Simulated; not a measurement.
# The vacancy V_Mg in LiMgVO4 (Cmcm) at charge +1

Aim: the structure, spin and electronic states of V_Mg in LiMgVO4 (Cmcm) with charge +1. The model is a cell of 56 host atoms with 1 Mg taken out.

Calculated with an electronic-structure code; plane-wave PAW DFT, PBEsol; relaxation and single points of a defect supercell at fixed charge in a uniform background.

**1. The structure**

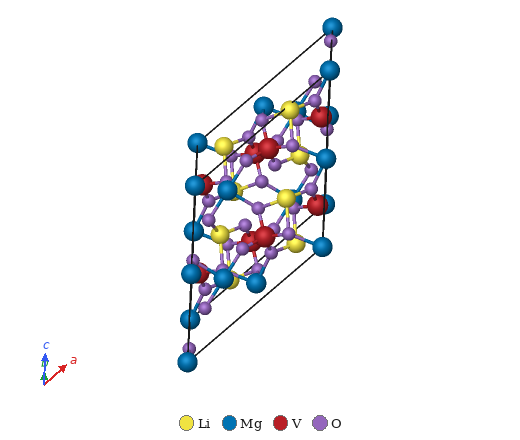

The starting structure, seen slightly off an axis (lithium yellow, magnesium blue, vanadium red, oxygen purple). Bonds to atoms that aren't drawn are left out. Some periodic images of atoms are drawn too.

The cell holds 55 atoms: 8 Li, 7 Mg, 8 V and 32 O. Cell: a = 10.594 Å, b = 8.385 Å, c = 10.248 Å, α = 68.5°, β = 47.4°, γ = 64.1°. It derives from LiMgVO4 (space group Cmcm). Nearest the centre at fractional (0.250, 0.750, 0.750): O25 at 2.08 Å, O41 at 2.08 Å, O33 at 2.12 Å, O51 at 2.12 Å, O47 at 2.12 Å, O29 at 2.12 Å, Mg12 at 3.11 Å, Mg9 at 3.11 Å. The cell carries charge +1.

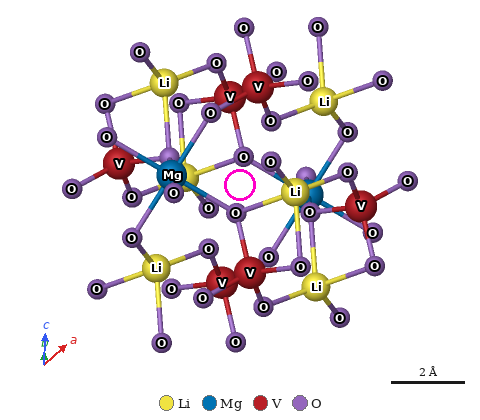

The atoms within 5 Å of the centre. A ring marks the centre wherever it is empty.

The host's dielectric constants go in as inputs: (3.63, 3.69, 3.60) for the electrons alone, (12.15, 8.58, 7.38) with the ions, from a response run on this crystal (DFPT, PBEsol) at that run's own cell.

The cell's shortest repeat is 8.4 Å.

Spin is on, and the cell's moment is fixed at 1 μB.

**2. Relaxing the atoms, PBEsol**

Each atom starts 0.05 Å or so off its site in a random direction: a symmetric start keeps its symmetry, and would miss off-centre moves and Jahn–Teller distortions. Forces are taken at one point at (¼, ¼, ¼). The cell holds 1 electron fewer than the neutral one, with a uniform background that keeps it neutral on the whole. The electron count is odd, so at least one spin is unpaired; this run locks the moment at 1 μB.

A first try with fixed occupations did not converge (176 cycles in all, 4.7 min). This run has a Fermi–Dirac width of 0.01 eV.

qp1_M1.relax_smeared/input.yaml

```yaml
crystal:
  lattice:
    - [0.0, 8.5717248, 6.22503206]
    - [5.61714234, 0.0, 6.22503206]
    - [5.61714234, 8.5717248, 0.0]
  atoms:
    - { symbol: Li, position: [0.4561773, 0.2938227, 0.2061773] }
    - { symbol: Li, position: [0.4561773, 0.2938227, 0.7061773] }
    - { symbol: Li, position: [0.9561773, 0.7938227, 0.2061773] }
    - { symbol: Li, position: [0.9561773, 0.7938227, 0.7061773] }
    - { symbol: Li, position: [0.0438227, 0.2061773, 0.2938227] }
    - { symbol: Li, position: [0.0438227, 0.2061773, 0.7938227] }
    - { symbol: Li, position: [0.5438227, 0.7061773, 0.2938227] }
    - { symbol: Li, position: [0.5438227, 0.7061773, 0.7938227] }
    - { symbol: Mg, position: [0.0, 0.5, 0.0] }
    - { symbol: Mg, position: [0.0, 0.5, 0.5] }
    - { symbol: Mg, position: [0.5, 0.0, 0.0] }
    - { symbol: Mg, position: [0.5, 0.0, 0.5] }
    - { symbol: Mg, position: [0.25, 0.75, 0.25] }
    - { symbol: Mg, position: [0.25, 0.75, 0.75] }
    - { symbol: Mg, position: [0.75, 0.25, 0.25] }
    - { symbol: Mg, position: [0.75, 0.25, 0.75] }
    - { symbol: V, position: [0.30234376, 0.44765624, 0.05234376] }
    - { symbol: V, position: [0.30234376, 0.44765624, 0.55234376] }
    - { symbol: V, position: [0.80234376, 0.94765624, 0.05234376] }
    - { symbol: V, position: [0.80234376, 0.94765624, 0.55234376] }
    - { symbol: V, position: [0.19765624, 0.05234376, 0.44765624] }
    - { symbol: V, position: [0.19765624, 0.05234376, 0.94765624] }
    - { symbol: V, position: [0.69765624, 0.55234376, 0.44765624] }
    - { symbol: V, position: [0.69765624, 0.55234376, 0.94765624] }
    - { symbol: O, position: [0.35567399, 0.61446977, 0.38553023] }
    - { symbol: O, position: [0.35567399, 0.61446977, 0.88553023] }
    - { symbol: O, position: [0.85567399, 0.11446977, 0.38553023] }
    - { symbol: O, position: [0.85567399, 0.11446977, 0.88553023] }
    - { symbol: O, position: [0.25754378, 0.99245622, 0.26235582] }
    - { symbol: O, position: [0.25754378, 0.99245622, 0.76235582] }
    - { symbol: O, position: [0.75754378, 0.49245622, 0.26235582] }
    - { symbol: O, position: [0.75754378, 0.49245622, 0.76235582] }
    - { symbol: O, position: [0.24245622, 0.50754378, 0.23764418] }
    - { symbol: O, position: [0.24245622, 0.50754378, 0.73764418] }
    - { symbol: O, position: [0.74245622, 0.00754378, 0.23764418] }
    - { symbol: O, position: [0.74245622, 0.00754378, 0.73764418] }
    - { symbol: O, position: [0.36446977, 0.10567399, 0.39432601] }
    - { symbol: O, position: [0.36446977, 0.10567399, 0.89432601] }
    - { symbol: O, position: [0.86446977, 0.60567399, 0.39432601] }
    - { symbol: O, position: [0.86446977, 0.60567399, 0.89432601] }
    - { symbol: O, position: [0.14432601, 0.88553023, 0.11446977] }
    - { symbol: O, position: [0.14432601, 0.88553023, 0.61446977] }
    - { symbol: O, position: [0.64432601, 0.38553023, 0.11446977] }
    - { symbol: O, position: [0.64432601, 0.38553023, 0.61446977] }
    - { symbol: O, position: [0.48764418, 0.26235582, 0.49245622] }
    - { symbol: O, position: [0.48764418, 0.26235582, 0.99245622] }
    - { symbol: O, position: [0.98764418, 0.76235582, 0.49245622] }
    - { symbol: O, position: [0.98764418, 0.76235582, 0.99245622] }
    - { symbol: O, position: [0.01235582, 0.23764418, 0.00754378] }
    - { symbol: O, position: [0.01235582, 0.23764418, 0.50754378] }
    - { symbol: O, position: [0.51235582, 0.73764418, 0.00754378] }
    - { symbol: O, position: [0.51235582, 0.73764418, 0.50754378] }
    - { symbol: O, position: [0.13553023, 0.39432601, 0.10567399] }
    - { symbol: O, position: [0.13553023, 0.39432601, 0.60567399] }
    - { symbol: O, position: [0.63553023, 0.89432601, 0.10567399] }
    - { symbol: O, position: [0.63553023, 0.89432601, 0.60567399] }
  supercell: [1, 1, 1]
  defects: [{ vacancy: 13 }]
total_charge: 1
basis:
  ecutwfc: 420
  xc_grid: 2
hamiltonian:
  xc: pbesol
kpoints:
  mp_grid: { grid: [1, 1, 1], shift: [0.25, 0.25, 0.25] }
magnetization:
  spin_polarized: true
  initial_magnetization: 1
  spin_locking: { lock_magnetization: hard }
scf:
  occupations: { method: fermi_dirac, width: 0.01 }
  max_iter: 100
output:
  forces: true
  charged_corrections: { epsilon: [3.63, 3.69, 3.6], static_epsilon: [12.15, 8.58, 7.38] }
relax:
  f_tol: 0.02
  max_steps: 80
  random_displacement: { amplitude: 0.05, seed: 6124 }
checkpoint:
  write: "../qp1_M1.relax_smeared.run"
  compress: false
  write_wavefunctions: true
  write_every: 100000
```

Started as:

```sh
> dft run input.yaml --threads 4 --pin off --max-ram 7536MiB --backend cpu --events-out ev --progress --plain --runs-dir out
```

Numbers of over 12 decimals in the logs are rounded to 6 here.

What it wrote:

```text
[... repeated set-up lines and file paths are left out, and long positions are rounded to six places ...]
Engine: dft, aarch64-unknown-linux-gnu
Pseudopotentials: kind: paw
Pseudopotential: Li, paw, valence charge 3, recommended cutoff 420 eV (normal), Li.paw
Pseudopotential: Mg, paw, valence charge 10, recommended cutoff 420 eV (normal), Mg.paw
Pseudopotential: V, paw, valence charge 13, recommended cutoff 420 eV (normal), V.paw
Pseudopotential: O, paw, valence charge 6, recommended cutoff 420 eV (normal), O.paw
Functional definition: PBEsol
  exchange = pbesol_x
  correlation = pbesol_c
Crystal: 55 atoms, lattice volume = 599.453 Å³
Basis set: ecut = 420 eV, 11639 PW (Γ), exchange–correlation on 144×120×144 points (8 copies of the dense FFT grid, shifted against one another)
Bands: 250, of which v1, the nominal top of the filled ones, is band 195 counted from 1 (194 counted from 0)
Symmetry: 1 space group operations
k-points: 1
Non-local potential: Li, projectors of the file, l = 0: 3, l = 1: 2, l = 2: 1
Non-local potential: Mg, projectors of the file, l = 0: 3, l = 1: 2, l = 2: 1
Non-local potential: V, projectors of the file, l = 0: 3, l = 1: 2, l = 2: 3, l = 3: 1
Non-local potential: O, projectors of the file, l = 0: 2, l = 1: 2, l = 2: 1
PAW form: soft (Blöchl's): semilocal exchange-correlation on the pseudo side does not see the compensation charge
PAW frozen core: Mg, regenerated for the run's functional, and the local potential with it (the file was generated under x = pbe(κ = 0.804, μ = 0.219515), c = pbe(β = 0.066725))
PAW frozen core: V, regenerated for the run's functional, and the local potential with it (the file was generated under x = pbe(κ = 0.804, μ = 0.219515), c = pbe(β = 0.066725))
PAW frozen core: O, regenerated for the run's functional, and the local potential with it (the file was generated under x = pbe(κ = 0.804, μ = 0.219515), c = pbe(β = 0.066725))
PAW one-centre angular grid: Li, 110 points (default); XC on 64 Gauss nodes
PAW one-centre angular grid: Mg, 110 points (default); XC on 64 Gauss nodes
PAW one-centre angular grid: V, 590 points (default); XC on 64 Gauss nodes
PAW one-centre angular grid: O, 110 points (default); XC on 64 Gauss nodes
Initial density: superposition of atomic densities (chi_scale 0.1, normalization cell, long waves kept (reshape's long-wave potential 0.36 eV rms))
Starting moments: Σ|m| = 1 μB on 55 of 55 sites
Initial wavefunctions: pseudopotential atomic-orbital guess
Functional: x = pbesol(κ = 0.804, μ = 0.123457), c = pbesol(β = 0.046)
SCF iter   1: F=—  HF=-56017.534360 eV  |F-HF|=—  |Δ(HF+E_count)|=         —  Δρ=4.11e-2 (↑3.88e-2 ↓4.11e-2)  dr2=4.08e1  dr2_m=6.47e-2  M=1.000 μB ∫|m|=1.034 μB  β_m=0.30  ethr=3.10e-3  ⟨swp⟩=5.0  Hψ=1886  notcnv=0  defer=44
preconditioner: auto → Resta (q_TF=auto, 2.539 Å⁻¹)  ε∞=5.6  [insulator: Δε(μ)=0.076 eV  Ē_g=11.268 eV  σ=0.010 eV  W_gap=0.96  n_scr=174 (ndim 8)  ℏωp=24.1 eV  f_vac=0.002  D(μ)=4.22/eV (n_scr^D=14)  ε∞_Penn≈5.6]
spin=Collinear: Resta preconditioning applied to the charge; magnetization (m = ρ↑ − ρ↓) channel mixes plain (no charge-response kernel on spin).
SCF iter   2: F=—  HF=-56051.306048 eV  |F-HF|=—  |Δ(HF+E_count)|=    3.38e1  Δρ=2.63e-2 (↑2.47e-2 ↓2.63e-2)  dr2=1.73e1  dr2_m=4.66e-2  M=1.000 μB ∫|m|=1.079 μB  β_m=0.53  ethr=3.10e-3  ⟨swp⟩=3.0  Hψ=964  notcnv=0  defer=98
SCF iter   3: F=—  HF=-56090.991053 eV  |F-HF|=—  |Δ(HF+E_count)|=    3.97e1  Δρ=8.66e-3 (↑8.50e-3 ↓8.66e-3)  dr2=1.90e0  dr2_m=1.70e-2  M=1.000 μB ∫|m|=1.372 μB  β_m=0.67  ethr=3.10e-3  ⟨swp⟩=2.0  Hψ=899  notcnv=0  defer=93
SCF iter   4: F=—  HF=-56092.999085 eV  |F-HF|=—  |Δ(HF+E_count)|=    2.01e0  Δρ=3.68e-3 (↑3.68e-3 ↓3.52e-3)  dr2=2.92e-1  dr2_m=1.62e-2  M=1.000 μB ∫|m|=1.809 μB  β_m=0.82  ethr=4.87e-4  ⟨swp⟩=2.5  Hψ=762  notcnv=0  defer=87
SCF iter   5: F=—  HF=-56093.111531 eV  |F-HF|=—  |Δ(HF+E_count)|=         —  Δρ=2.04e-3 (↑1.83e-3 ↓2.04e-3)  dr2=2.54e-2  dr2_m=1.40e-2  M=1.000 μB ∫|m|=2.269 μB  β_m=0.82  ethr=7.50e-5  ⟨swp⟩=5.5  Hψ=842  notcnv=0  defer=87
Mixer restart at iter 5: flushing history
SCF iter   6: F=—  HF=-56093.126382 eV  |F-HF|=—  |Δ(HF+E_count)|=   1.49e-2  Δρ=1.10e-3 (↑1.10e-3 ↓9.13e-4)  dr2=5.86e-3  dr2_m=4.13e-3  M=1.000 μB ∫|m|=2.374 μB  β_m=0.91  ethr=6.53e-6  ⟨swp⟩=4.5  Hψ=948  notcnv=0  defer=88
SCF iter   7: F=—  HF=-56093.128187 eV  |F-HF|=—  |Δ(HF+E_count)|=   1.81e-3  Δρ=5.99e-4 (↑5.51e-4 ↓5.99e-4)  dr2=2.27e-3  dr2_m=1.30e-3  M=1.000 μB ∫|m|=2.430 μB  β_m=0.96  ethr=1.51e-6  ⟨swp⟩=4.5  Hψ=900  notcnv=0  defer=88
SCF iter   8: F=—  HF=-56093.128344 eV  |F-HF|=—  |Δ(HF+E_count)|=   1.57e-4  Δρ=2.46e-4 (↑2.38e-4 ↓2.46e-4)  dr2=6.12e-4  dr2_m=1.87e-4  M=1.000 μB ∫|m|=2.472 μB  β_m=0.98  ethr=5.84e-7  ⟨swp⟩=2.0  Hψ=925  notcnv=0  defer=92
SCF iter   9: F=—  HF=-56093.128484 eV  |F-HF|=—  |Δ(HF+E_count)|=   1.41e-4  Δρ=1.45e-4 (↑1.45e-4 ↓1.23e-4)  dr2=1.10e-4  dr2_m=6.19e-5  M=1.000 μB ∫|m|=2.475 μB  β_m=0.99  ethr=1.57e-7  ⟨swp⟩=2.0  Hψ=896  notcnv=0  defer=92
SCF iter  10: F=—  HF=-56093.128480 eV  |F-HF|=—  |Δ(HF+E_count)|=   3.96e-6  Δρ=6.32e-5 (↑5.62e-5 ↓6.32e-5)  dr2=3.70e-5  dr2_m=1.11e-5  M=1.000 μB ∫|m|=2.479 μB  β_m=0.99  ethr=2.83e-8  ⟨swp⟩=2.0  Hψ=878  notcnv=0  defer=92
SCF iter  11: F=—  HF=-56093.128487 eV  |F-HF|=—  |Δ(HF+E_count)|=   6.40e-6  Δρ=3.42e-5 (↑3.42e-5 ↓3.14e-5)  dr2=4.93e-6  dr2_m=4.50e-6  M=1.000 μB ∫|m|=2.483 μB  β_m=1.00  ethr=9.50e-9  ⟨swp⟩=2.0  Hψ=798  notcnv=0  defer=92
SCF iter  12: F=—  HF=-56093.128488 eV  |F-HF|=—  |Δ(HF+E_count)|=   1.39e-6  Δρ=1.72e-5 (↑1.71e-5 ↓1.72e-5)  dr2=1.23e-6  dr2_m=1.23e-6  M=1.000 μB ∫|m|=2.484 μB  β_m=1.00  ethr=1.27e-9  ⟨swp⟩=2.0  Hψ=889  notcnv=0  defer=92
SCF iter  13: F=—  HF=-56093.128488 eV  |F-HF|=—  |Δ(HF+E_count)|=   1.30e-7  Δρ=9.15e-6 (↑8.31e-6 ↓9.15e-6)  dr2=5.85e-7  dr2_m=2.67e-7  M=1.000 μB ∫|m|=2.485 μB  β_m=1.00  ethr=3.17e-10  ⟨swp⟩=2.0  Hψ=891  notcnv=0  defer=92
SCF iter  14: F=-56093.128487 eV  HF=-56093.128488 eV  |F-HF|=1.12e-6  |Δ(HF+E_count)|=   1.66e-7  Δρ=8.42e-6 (↑8.42e-6 ↓6.61e-6)  dr2=1.25e-6  dr2_m=9.90e-8  M=1.000 μB ∫|m|=2.486 μB  ethr=1.50e-10  ⟨swp⟩=1.0  Hψ=1372  notcnv=0
SCF 1 converged in 14 iterations: F = -56093.128487 eV  dr2 = 1.25e-6
  greatest PAW one-centre occupation: 1.000 electrons in one spin orbital (limit 2), on the Mg atom at site 8 (counted from 0), in its partial waves of l = 0
relax step   1: F+E_penalty+E_count = -56093.12848692 eV  Δ(F+E_penalty+E_count) = +0.000e0 eV  max|allowed force component| = 2.938e0 eV/Å  Δτ_max = 0.0000 Å  (14 SCF iters, dr2 threshold 1.00e-5 eV, accepted)
[...]
relax step   6: F+E_penalty+E_count = -56094.59425302 eV  Δ(F+E_penalty+E_count) = -4.082e-3 eV  max|allowed force component| = 4.391e-2 eV/Å  Δτ_max = 0.0125 Å  (8 SCF iters, dr2 threshold 6.41e-7 eV, accepted)
relax step   7: F+E_penalty+E_count = -56094.59513755 eV  Δ(F+E_penalty+E_count) = -8.845e-4 eV  max|allowed force component| = 2.206e-2 eV/Å  Δτ_max = 0.0091 Å  (8 SCF iters, accepted)
SCF iter   1: F=—  HF=-56094.594468 eV  |F-HF|=—  |Δ(HF+E_count)|=         —  Δρ=2.23e-4 (↑2.13e-4 ↓2.23e-4)  dr2=4.13e-4  dr2_m=9.57e-5  M=1.000 μB ∫|m|=3.174 μB  β_m=0.65  ethr=1.18e-6  ⟨swp⟩=4.0  Hψ=1100  notcnv=0  defer=76
SCF iter   2: F=—  HF=-56094.595353 eV  |F-HF|=—  |Δ(HF+E_count)|=   8.85e-4  Δρ=9.50e-5 (↑9.50e-5 ↓9.21e-5)  dr2=9.02e-5  dr2_m=2.04e-5  M=1.000 μB ∫|m|=3.174 μB  β_m=0.65  ethr=1.06e-7  ⟨swp⟩=2.5  Hψ=732  notcnv=0  defer=76
SCF iter   3: F=—  HF=-56094.595354 eV  |F-HF|=—  |Δ(HF+E_count)|=   1.35e-6  Δρ=2.40e-5 (↑2.25e-5 ↓2.40e-5)  dr2=9.99e-6  dr2_m=1.06e-6  M=1.000 μB ∫|m|=3.175 μB  β_m=0.73  ethr=2.32e-8  ⟨swp⟩=2.0  Hψ=782  notcnv=0  defer=76
SCF iter   4: F=—  HF=-56094.595355 eV  |F-HF|=—  |Δ(HF+E_count)|=   1.23e-6  Δρ=1.12e-5 (↑1.07e-5 ↓1.12e-5)  dr2=1.95e-6  dr2_m=2.61e-7  M=1.000 μB ∫|m|=3.175 μB  β_m=0.87  ethr=2.57e-9  ⟨swp⟩=2.0  Hψ=758  notcnv=0  defer=76
SCF iter   5: F=—  HF=-56094.595356 eV  |F-HF|=—  |Δ(HF+E_count)|=   7.20e-7  Δρ=4.12e-6 (↑4.12e-6 ↓3.76e-6)  dr2=2.73e-7  dr2_m=2.53e-8  M=1.000 μB ∫|m|=3.175 μB  β_m=0.93  ethr=5.02e-10  ⟨swp⟩=2.0  Hψ=752  notcnv=0  defer=76
SCF iter   6: F=—  HF=-56094.595356 eV  |F-HF|=—  |Δ(HF+E_count)|=   4.25e-8  Δρ=2.06e-6 (↑1.41e-6 ↓2.06e-6)  dr2=6.05e-8  dr2_m=5.36e-9  M=1.000 μB ∫|m|=3.175 μB  β_m=0.97  ethr=7.02e-11  ⟨swp⟩=2.0  Hψ=722  notcnv=0  defer=76
SCF iter   7: F=—  HF=-56094.595356 eV  |F-HF|=—  |Δ(HF+E_count)|=   2.89e-8  Δρ=4.15e-6 (↑1.89e-6 ↓4.15e-6)  dr2=2.24e-7  dr2_m=1.59e-8  M=1.000 μB ∫|m|=3.175 μB  β_m=0.89  ethr=1.55e-11  ⟨swp⟩=2.0  Hψ=786  notcnv=0  defer=76
SCF iter   8: F=-56094.595356 eV  HF=-56094.595356 eV  |F-HF|=1.24e-8  |Δ(HF+E_count)|=   1.39e-8  Δρ=9.34e-7 (↑6.17e-7 ↓9.34e-7)  dr2=1.50e-8  dr2_m=7.68e-10  M=1.000 μB ∫|m|=3.175 μB  ethr=1.55e-11  ⟨swp⟩=1.0  Hψ=1150  notcnv=0
the starting moments were not kept: 3 of 55 ended reversed and 0 kept their direction, counting a site from 0.1 of the cell's largest site moment. [...]
SCF 8 converged in 8 iterations: F = -56094.595356 eV  dr2 = 1.50e-8
relax step   8: F+E_penalty+E_count = -56094.59535605 eV  Δ(F+E_penalty+E_count) = -2.185e-4 eV  max|allowed force component| = 9.256e-3 eV/Å  Δτ_max = 0.0056 Å  (8 SCF iters, accepted)
NSCF: frozen V_eff on 1 k-points
the band table was solved once a step of the walk had ended and its energy, with any forces and stress, was formed, with the checks that follow a solve (1877 applications of the Hamiltonian). They found nothing against the state; [...]
SCF converged after 8 iterations
Stability checked in part: among states of this total moment the steps that led to this state did not find it unstable. No probe was made; neither looks for a lower state of another moment (fixed_total_moment; see scf.lower_state_search)
Magnetization: 1.0000 μB (195.0000 up, 194.0000 down)
Absolute magnetization: 3.1844 μB (∫|ρ↑−ρ↓|, with the PAW one-centre terms)
Spin contamination: 0.8529 ħ² per cell (⟨S²⟩ above its minimum at these occupations)
Per-site moments (μB) at R_I (Å): [(-0.000298468, 0.783545), (4.419756590321496e-5, 0.792096), (5.722027351530815e-5, 0.792243), [... 52 left out ...]
Free energy (F): -56094.595356 eV
Harris-Foulkes:  -56094.595356 eV  (|F-HF|=1.24e-8)
Internal energy: -56094.595353 eV  (E = F + TS)
E sigma→0 (E₀):  -56094.595355 eV
Entropy (-TS):   -0.000003 eV (-0.000 meV/atom)
Fermi energy:    4.704817 (↑ 4.783470, ↓ 4.702050) eV
--- Per-component energies (eV) ---
  E_band       = -5669.605247
  E_kinetic    = 8988.603114
  E_local      = -35864.472880  (includes V_loc(G=0)·N_el)
  E_nonlocal   = 1557.824619
  E_hartree    = 13640.545491
  E_xc         = -3646.827085
  E_vxc        = -4672.356215  (∫ρ·V_xc dr)
  E_paw        = -15664.932966  (= ΣΔE_a)
  E_vpaw       = -2960.378847  (= ΣTr[D̂ρ^β])
  E_aug_tail   = 0.080513  (compensation charges beyond the density's cutoff)
  E_ewald      = -25108.154842
  E_core_change = 2.738682  (= ΣΔE_core)
  E_smearing   = -0.000003  (= −TS)
  E_closure    = 0.000000  (closes the sum)
  E_deformation_potential = 15.270058  (in the stress; not in F)
  Σ components = -56094.595356   (vs F -56094.595356, Δ=0.00e0)
--- Forces (eV/Å), atoms counted from 1 ---
  atom   1  Li     0.00029537    -0.00051190    -0.00124359
  atom   2  Li    -0.00013174     0.00021260    -0.00110570
  [... 1 atom left out ...]
  atom   4  Li     0.00059097     0.00205081     0.00120511
  [... 3 atoms left out ...]
  atom   8  Li     0.00284666     0.00069479    -0.00169360
  atom   9  Mg    -0.00085238     0.00179553     0.00047823
  [... 2 atoms left out ...]
  atom  12  Mg    -0.00075696     0.00111681    -0.00016649
  [... 12 atoms left out ...]
  atom  25  O     -0.00406046    -0.00083233    -0.00110045
  [... 3 atoms left out ...]
  atom  29  O      0.00102411     0.00028179    -0.00072810
  [... 3 atoms left out ...]
  atom  33  O     -0.00140155    -0.00138785    -0.00004974
  [... 7 atoms left out ...]
  atom  41  O      0.00387925    -0.00323356     0.00575954
  [... 5 atoms left out ...]
  atom  47  O     -0.00000837     0.00024924     0.00122616
  [... 3 atoms left out ...]
  atom  51  O     -0.00068100    -0.00171085    -0.00081956
  [... 4 atoms left out ...]
  max |Σ_I F_I| component: 1.88e-5 eV/Å
--- Charged-cell corrections in eV (Makov–Payne, q = +1.000 e, ε = [12.150, 8.580, 7.380]) ---
  F (periodic)     = -56094.595356  (uncorrected; the corrections below are reported, never added to it)
  E_corr1          = +0.266744  (monopole, q²α_M/2ε̄L, of the cell on which ε is isotropic)
  F Makov-Payne    = -56094.328612  (F + E_corr1; no measured alignment; for a localised charge, not one spread in a band: unchecked)
  no potential alignment in this run, which stands beside a crystal: run the host's input off dft write-host-input, and read the two finished runs by dft place-levels (neither reads a slab, a wire or a sheet, whose cell leaves a vacuum)
--- Band table (eV) ---
  k-point 0 ↑: bands = ["-67.1643", "-67.1508", "-67.0099", "-67.0021", [... 242 left out ...] "14.7433", "14.8249", "14.9899", "15.0577"]
  k-point 0 ↓: bands = ["-67.1644", "-67.1508", "-67.0102", "-67.0024", [... 242 left out ...] "14.7591", "14.8402", "15.0016", "15.0685"]
--- Relaxed structure (8 steps of the walk, 8 accepted, 0 SCFs on fresh bases) ---
  F+E_penalty+E_count = -56094.59535605 eV   max|allowed force component| = 9.256e-3 eV/Å
  atoms:
    - { symbol: Li, position: [0.458729, 0.288657, 0.210162] }
    - { symbol: Li, position: [0.454256, 0.296256, 0.705587] }
    [... 1 atom left out ...]
    - { symbol: Li, position: [0.952380, 0.789830, 0.709689] }
    [... 3 atoms left out ...]
    - { symbol: Li, position: [0.548249, 0.710822, 0.789711] }
    - { symbol: Mg, position: [0.004982, 0.501609, -0.001457] }
    [... 2 atoms left out ...]
    - { symbol: Mg, position: [0.494992, -0.001407, 0.501461] }
    [... 12 atoms left out ...]
    - { symbol: O, position: [0.369776, 0.610939, 0.888828] }
    [... 3 atoms left out ...]
    - { symbol: O, position: [0.261849, 1.020527, 0.755701] }
    [... 3 atoms left out ...]
    - { symbol: O, position: [0.237628, 0.479933, 0.743476] }
    [... 7 atoms left out ...]
    - { symbol: O, position: [0.134626, 0.886191, 0.606377] }
    [... 5 atoms left out ...]
    - { symbol: O, position: [0.962263, 0.756415, 1.018965] }
    [... 3 atoms left out ...]
    - { symbol: O, position: [0.537616, 0.743946, 0.481045] }
    [... 4 atoms left out ...]
```

Elapsed: 2.9 min, on 4 threads of Arm Neoverse V1, shared host; peak memory 2 GiB; 11 min of CPU time.

(Part 1 of 2 ends here.)

[Logs are printed without paths, hosts, clocks, repeated set-up lines and the standing remarks that a program may print on its own settings, such as how far it seeks lower states.]

[Hosts, paths, dates, database ids (printed as entryN), source tags and the programs' standing remarks are cut or masked in the printed files.]

[A defect's name tells the site on which it was built; relaxed atoms can leave that site.]

[For some hosts the program warned that the k-mesh of the response run may be too coarse for force constants and the static dielectric constant; such warnings are not shown here.]
